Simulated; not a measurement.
# Ba2LuNbO6: unfolded bands, part 2 of 2

How much of the parent's band structure survives the superstructure in Ba2LuNbO6? Spin–orbit coupling is left out of the bands unless a step names it.

DFT, LDA, plane-wave PAW, default files, scalar-relativistic.

So far: Starting point; Effective bands.

## (2) Effective bands (continued)

Sums over each group's atoms; left-over states aren't shared out by site. Site centres, by row:

| group | element | shell | occupied states | centre of occupied part (eV) | centre up to the window's top (eV) |
| --- | --- | --- | --- | --- | --- |
| Lu1 | Lu | 6s | 0.4587 | -10.64 | -6.407 |
| Lu1 | Lu | 5p | 5.681 | -23.78 | -23.78 |
| Lu1 | Lu | 5d | 1.995 | -6.945 | -2.055 |
| Lu1 | Lu | 4f | 13.98 | -1.477 | -1.473 |
| Ba2 | Ba | 5s | 3.731 | -25.15 | -25.15 |
| Ba2 | Ba | 6s | 0.6832 | -10.4 | -4.769 |
| Ba2 | Ba | 5p | 11.35 | -10.4 | -10.4 |
| Ba2 | Ba | 6p | 0.5068 | -2.192 | -1.969 |
| Nb4 | Nb | 5s | 0.5425 | -12.05 | -9.333 |
| Nb4 | Nb | 4d | 3.269 | -5.591 | -0.4371 |
| O5 | O | 2s | 10.36 | -15.27 | -14.88 |
| O5 | O | 2p | 30.16 | -2.017 | -1.687 |

The broadened DOS, unweighted empty DOS by E, zero at the valence-band maximum; read off at these points:

| E (eV) | broadened DOS, unweighted empty DOS (states/eV/cell) |
| --- | --- |
| 1.75 | 1.6e-5 |
| 2.00 | 7.9e-4 |
| 2.25 | 0.0174 |
| 2.50 | 0.170 |
| 2.75 | 0.778 |
| 3.00 | 1.97 |
| 3.25 | 3.42 |
| 3.50 | 4.93 |
| 3.75 | 5.62 |
| 4.00 | 4.39 |
| 4.25 | 2.12 |
| 4.50 | 0.655 |
| 4.75 | 0.371 |
| 5.00 | 0.575 |
| 5.25 | 0.907 |
| 5.50 | 1.52 |
| 5.75 | 2.88 |

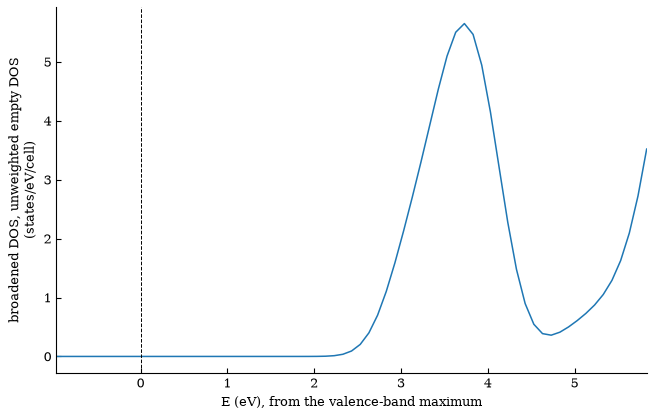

Broadened DOS, unweighted empty DOS against E.

Recipe: projected DOS times atomic cross section and asymmetry factor (unpolarised light, 60° from the beam), occupied states only, Fermi edge at 300 K, a Lorentzian width of 0.2 eV growing by 0.03 eV per eV of binding energy, and a resolution of 0.6 eV. Curves are cut 10 eV under the photon energy, above any shell that the free atom's threshold puts out of reach, or at the lower edge of the window: 9.2 eV at 21.2 eV, 26.7 eV at 100 eV, 26.7 eV at 900 eV, 26.7 eV at 1486.7 eV and 26.7 eV at 9251.7 eV. A star in tables and legends marks shells that hold the states left over by the projection (0.9 % of the filled ones), a stand-in for orbitals that the files don't project on. Matrix elements of the solid and inelastic losses aren't modelled, nor non-dipole terms, which matter above 3 keV.

Share of each shell in the spectrum's area (%), by photon energy:

| shell | 21.2 eV | 100 eV | 900 eV | 1486.7 eV | 9251.7 eV |
| --- | --- | --- | --- | --- | --- |
| Lu 5p | 0.0 | 2.3 | 4.6 | 8.9 | 35.6 |
| Lu 5d | 4.4 | 0.3 | 0.6 | 1.1 | 1.2 |
| Lu 4f | 1.3 | 33.1 | 75.2 | 63.9 | 8.0 |
| Ba 5s | 0.0 | 1.2 | 2.3 | 3.9 | 17.7 |
| Ba 5p | 0.0 | 2.5 | 6.8 | 11.6 | 30.0 |
| Nb 4d | 12.9 | 0.3 | 1.6 | 1.5 | 0.4 |
| O 2s | 0.0 | 14.7 | 6.7 | 7.4 | 5.6 |
| O 2p | 80.5 | 45.4 | 2.0 | 1.3 | 0.2 |

States with weight above 0.08 nearest the zero at Γ of the zone, within the window kept, -4.3 to 7.0 eV (levels that the program groups as degenerate share a row):

| E (eV) | weight, total |
| --- | --- |
| -3.89 | 0.17 |
| -2.79 | 0.18 |
| -1.85 | 2.22 |
| -1.71 | 1.96 |
| -1.54 | 2.45 |
| -1.49 | 0.50 |
| -0.83 | 2.47 |
| 0.00 | 2.52 |
| 2.82 | 2.38 |
| 4.54 | 2.00 |

States with weight above 0.08 nearest the zero at X of the zone, within the window kept, -4.3 to 7.0 eV (levels that the program groups as degenerate share a row):

| E (eV) | weight, total |
| --- | --- |
| -2.01 | 0.84 |
| -1.79 | 1.23 |
| -1.51 | 1.42 |
| -1.50 | 0.57 |
| -1.49 | 0.98 |
| -1.49 | 0.50 |
| -1.17 | 0.65 |
| -0.82 | 0.29 |
| -0.61 | 0.25 |
| -0.21 | 1.63 |

States with weight above 0.08 nearest the zero at M of the zone, within the window kept, -4.3 to 7.0 eV (levels that the program groups as degenerate share a row):

| E (eV) | weight, total |
| --- | --- |
| -1.79 | 0.77 |
| -1.51 | 0.58 |
| -1.50 | 0.43 |
| -1.49 | 1.02 |
| -1.49 | 0.50 |
| -1.17 | 0.35 |
| -0.82 | 1.71 |
| -0.61 | 0.75 |
| -0.21 | 0.37 |
| -0.12 | 0.98 |

States with weight above 0.08 nearest the zero at R of the zone, within the window kept, -4.3 to 7.0 eV (levels that the program groups as degenerate share a row):

| E (eV) | weight, total |
| --- | --- |
| -3.89 | 1.83 |
| -2.79 | 2.82 |
| -1.85 | 0.78 |
| -1.71 | 1.04 |
| -1.54 | 0.55 |
| -1.49 | 0.50 |
| -0.83 | 0.53 |
| -0.07 | 2.94 |
| 0.00 | 0.48 |
| 2.82 | 0.62 |

At this level the gap is 2.82 eV on the path.

## (3) Summary of results

| Quantity | Value |
| --- | --- |
| least gap of the main run, on its meshes and path | 2.82 eV |
| valence top among the solved points | 0.00 eV, weight 0.74 at (0.00, 0.06, 0.00) of the small cell's zone |
| conduction bottom among the solved points | 2.82 eV, weight 0.79 at (0.00, 0.00, 0.00) of the small cell's zone |
| weight of the stored levels near the edges (6 eV each way at most) held by levels of under half a state | 17 %, in 11.0 levels a point |
| strongest listed peak within 13 eV of the zero, at 1486.7 eV | 1.5 eV binding, mostly Lu 4f |
| strongest listed peak within 13 eV of the zero, at 21.2 eV | 1.9 eV binding, mostly O 2p |
| Lu 4f centre of the filled part | -1.48 eV (14.0 states an atom) |

In Ba2LuNbO6, 52 % of the unfolded weight of the stored levels near the edges (6 eV each way at most) lies in levels of weight 0.8 or more, which follow one band of the small cell, and 17 % in levels under 0.5; close or degenerate levels can share a band's weight without a visible splitting, and the cell has a gap of 2.82 eV. At 21.2 eV the valence spectrum has its highest listed peaks within 8.75 eV at 0.6 eV (O 2p), 1.9 eV (O 2p) and 3.0 eV (O 2p). At 1486.7 eV the valence spectrum has its highest listed peak within 13 eV at 1.5 eV (Lu 4f). The shell named is the one with most of the intensity, cross sections included, not always the one with most states there. In the main run, from 1486.7 eV towards hard X-rays the Ba 5s share grows by 14 points, as its cross section falls more slowly with photon energy than those of the shells it gains on. The structure comes from a computed Materials Project entry, not from a measurement. Spin–orbit coupling is left out, which matters for the heavy atoms here. Semilocal Kohn–Sham gaps are too small. The cell isn't relaxed at this level (forces up to 0.66 eV/Å). The small cell is a construct: the lattice that results if the sites told apart by the superstructure are taken as alike. No such crystal need exist. Point labels of the unfolded spectra are those of the small cell's ideal zone; band tables of other cells use their own zones, and a strained cell shifts the points a little. In an ordered cell, fractional weights come from the new period, which folds the small cell's bands onto each other and mixes them.

Measured cost: 10 s on 4 threads of AMD EPYC 9R14 (Zen 4), shared host (SCF, states at listed k-points, bands and DOS, LDA, Ba2LuNbO6, 10 atoms, k-mesh 6×6×6, cutoff 420 eV, dense mesh 8×8×8).

[Hosts, paths, dates, database ids (printed as entryN), source tags and the programs' standing remarks are cut or masked in the printed files.]

[Maps of the electrostatic potential energy from the program leave out the sawtooth potential of an applied field or a dipole correction, so their vacuum need not be flat; work functions include it.]
